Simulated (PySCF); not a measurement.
# ClF (chlorine monofluoride) at wB97M-V/cc-pVTZ

What is the energy change on altering one bond length of ClF (chlorine monofluoride) at wB97M-V/cc-pVTZ? The job is set up through a Python script.

The calculation is run with PySCF 2.14.0.

2 further runs of the same task are left out: 2 set aside as unsound or not needed.

**Experimental background.**

NIST CCCBDB quotes, for the gas: dipole moment 0.88 D.

The results are compared with them further down.

### 1 The structure to begin with

ClF has 2 atoms, charge 0, and is taken as a singlet. SMILES: `FCl`. Geometry: relaxed at PBE0-D4/def2-TZVP.

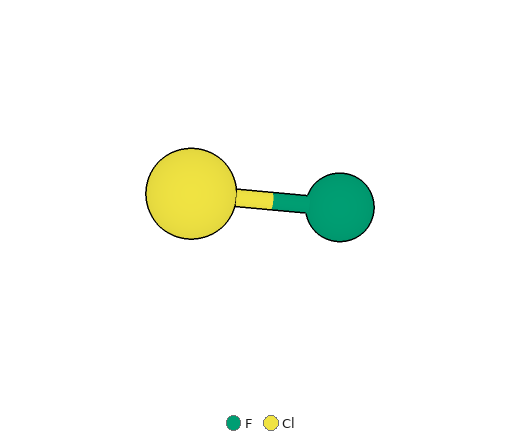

The structure, seen from a chosen angle (fluorine teal, chlorine yellow).

### 2 A single-point energy at wB97M-V/cc-pVTZ

job.py

```python
from pyscf import gto, dft

molecule = gto.Mole()
molecule.atom = '''
F      0.000000     0.000000     0.059130
Cl     0.000000     0.000000     3.119862
'''
molecule.spin = 0
molecule.unit = 'bohr'
molecule.max_memory = 1860
molecule.verbose = 3
molecule.basis = 'cc-pvtz'
molecule.build()

mf = dft.RKS(molecule, xc='wb97m-v')
mf.nlcgrids.level = 1
mf.conv_tol = 1e-10
mf.grids.level = 5
mf.kernel()
if not mf.converged:
    mf = mf.newton().run(mf.mo_coeff, mf.mo_occ)

energy = mf.e_tot
print('Final energy', energy)
```

The run is started by

```bash
$ OMP_NUM_THREADS=1 python job.py
```

The program printed:

```text
converged SCF energy = -559.969742653867
Final energy -559.9697426538671
```

Run time: 12 s. Hardware: 1 thread of Arm Neoverse V2, shared host; peak memory 0.34 GiB.

### 3 The distorted shape

input.py

```python
from pyscf import gto, dft

mol = gto.Mole()
mol.atom = [
    ('F', (-0.000000, -0.000000, -0.454640)),
    ('Cl', (0.000000, 0.000000, 1.650960)),
]
mol.max_memory = 1860
mol.verbose = 4
mol.basis = 'cc-pvtz'
mol.build()

mf = dft.RKS(mol)
mf.xc = 'wb97m-v'
mf.grids.level = 5
mf.conv_tol = 1e-10
mf.nlcgrids.level = 1
mf.kernel()
if not mf.converged:
    mf = mf.newton().run(mf.mo_coeff, mf.mo_occ)

energy = mf.e_tot
print('Final energy', energy)
```

The run is started by

```bash
$ OMP_NUM_THREADS=1 python input.py
```

The program printed:

```text
PySCF version 2.14.0

[INPUT] num. atoms = 2
[INPUT] num. electrons = 26
[INPUT] charge = 0
[INPUT] spin (= nelec alpha-beta = 2S) = 0
[INPUT] symmetry False subgroup None
[INPUT] Mole.unit = angstrom
[INPUT] Symbol           X                Y                Z      unit          X                Y                Z       unit  Magmom
[INPUT]  1 F      0.000000000000   0.000000000000  -0.454640000000 AA    0.000000000000   0.000000000000  -0.859145085272 Bohr   0.0
[INPUT]  2 Cl     0.000000000000   0.000000000000   1.650960000000 AA    0.000000000000   0.000000000000   3.119862242612 Bohr   0.0

nuclear repulsion = 38.4518015153685
number of shells = 18
number of NR pGTOs = 101
number of NR cGTOs = 64
basis = cc-pvtz
ecp = {}

******** <class 'pyscf.dft.rks.RKS'> ********
method = RKS
initial guess = minao
damping factor = 0
level_shift factor = 0
DIIS = <class 'pyscf.scf.diis.CDIIS'>
diis_start_cycle = 1
diis_space = 8
diis_damp = 0
SCF conv_tol = 1e-10
SCF conv_tol_grad = None
SCF max_cycles = 50
direct_scf = True
direct_scf_tol = 1e-13
XC library pyscf.dft.libxc version 7.0.0
    S. Lehtola, C. Steigemann, M. J.T. Oliveira, and M. A.L. Marques.,  SoftwareX 7, 1–5 (2018)
XC functionals = wb97m-v
radial grids:
    Treutler-Ahlrichs [JCP 102, 346 (1995); DOI:10.1063/1.469408] (M4) radial grids

becke partition: Becke, JCP 88, 2547 (1988); DOI:10.1063/1.454033
pruning grids: <function nwchem_prune>
grids dens level: 5
symmetrized grids: False
atomic radii adjust function: <function treutler_atomic_radii_adjust>
** Following is NLC and NLC Grids **
NLC functional = wb97m-v
radial grids:
    Treutler-Ahlrichs [JCP 102, 346 (1995); DOI:10.1063/1.469408] (M4) radial grids

becke partition: Becke, JCP 88, 2547 (1988); DOI:10.1063/1.454033
pruning grids: <function nwchem_prune>
grids dens level: 1
symmetrized grids: False
atomic radii adjust function: <function treutler_atomic_radii_adjust>
small_rho_cutoff = 0
Set gradient conv threshold to 1e-05
Initial guess from minao.
tot grids = 86928
tot grids = 11616
init E= -559.660997028157
  HOMO = -0.407534478475154  LUMO = -0.324724887799208  gap/eV = 2.25336
cycle= 1 E= -559.862325592525  delta_E= -0.201  |g|= 0.451  |ddm|= 0.991
  HOMO = -0.378424116367572  LUMO = -0.147060840922604  gap/eV = 6.29572
cycle= 2 E= -559.767791530208  delta_E= 0.0945  |g|= 0.886  |ddm|= 0.595
  HOMO = -0.480716786729846  LUMO = -0.174118498025642  gap/eV = 8.34296
cycle= 3 E= -559.907851709544  delta_E= -0.14  |g|= 0.0395  |ddm|= 0.357
  HOMO = -0.470005236993747  LUMO = -0.157068196105824  gap/eV = 8.51545
cycle= 4 E= -559.908112030982  delta_E= -0.00026  |g|= 0.015  |ddm|= 0.0225
  HOMO = -0.471426050310916  LUMO = -0.158046414646174  gap/eV = 8.52749
cycle= 5 E= -559.908149079925  delta_E= -3.7e-05  |g|= 0.00235  |ddm|= 0.00625
  HOMO = -0.471203524455624  LUMO = -0.158091195615979  gap/eV = 8.52022
cycle= 6 E= -559.908150489856  delta_E= -1.41e-06  |g|= 0.000701  |ddm|= 0.00178
  HOMO = -0.471169342529847  LUMO = -0.15813276847193  gap/eV = 8.51816
cycle= 7 E= -559.908150615754  delta_E= -1.26e-07  |g|= 0.000109  |ddm|= 0.000514
  HOMO = -0.471176077798998  LUMO = -0.158139720592356  gap/eV = 8.51815
cycle= 8 E= -559.908150619497  delta_E= -3.74e-09  |g|= 5.09e-05  |ddm|= 0.000105
  HOMO = -0.471169827685182  LUMO = -0.158136609873157  gap/eV = 8.51807
cycle= 9 E= -559.908150620103  delta_E= -6.06e-10  |g|= 8.07e-06  |ddm|= 3.4e-05
  HOMO = -0.471169768751338  LUMO = -0.158137755052239  gap/eV = 8.51803
cycle= 10 E= -559.908150620117  delta_E= -1.34e-11  |g|= 4.61e-07  |ddm|= 5.55e-06
  HOMO = -0.471169763249473  LUMO = -0.158137712734838  gap/eV = 8.51804
Extra cycle  E= -559.908150620116  delta_E= 3.41e-13  |g|= 7.77e-07  |ddm|= 5.08e-07
converged SCF energy = -559.908150620116
Final energy -559.9081506201163
```

Wall time 13 s (1 thread of Arm Neoverse V2, shared host); peak memory 0.34 GiB.

### 4 Summary of results

At wB97M-V/cc-pVTZ:

```
                                                          quantity          value
                                         first shape: total energy  -559.96974 Eh
                                        first shape: dipole moment         0.93 D
                                          first shape: HOMO energy      -11.71 eV
                                          first shape: LUMO energy       -0.33 eV
                                        first shape: HOMO–LUMO gap       11.37 eV
                                     distorted shape: total energy  -559.90815 Eh
                                    distorted shape: dipole moment         1.86 D
                                      distorted shape: HOMO energy      -12.82 eV
                                      distorted shape: LUMO energy       -4.30 eV
                                    distorted shape: HOMO–LUMO gap        8.52 eV
energy change with the F1–Cl2 bond stretched from 1.620 to 2.106 Å       1.676 eV
```

In words: With the F1–Cl2 bond stretched from 1.620 to 2.106 Å the energy rises by 1.68 eV (39 kcal/mol). The first shape isn't relaxed at this level, so the change isn't measured from a minimum. Experiment gives 0.88 D for the dipole moment (NIST CCCBDB), so the computed value is 0.05 D (5 %) too high.
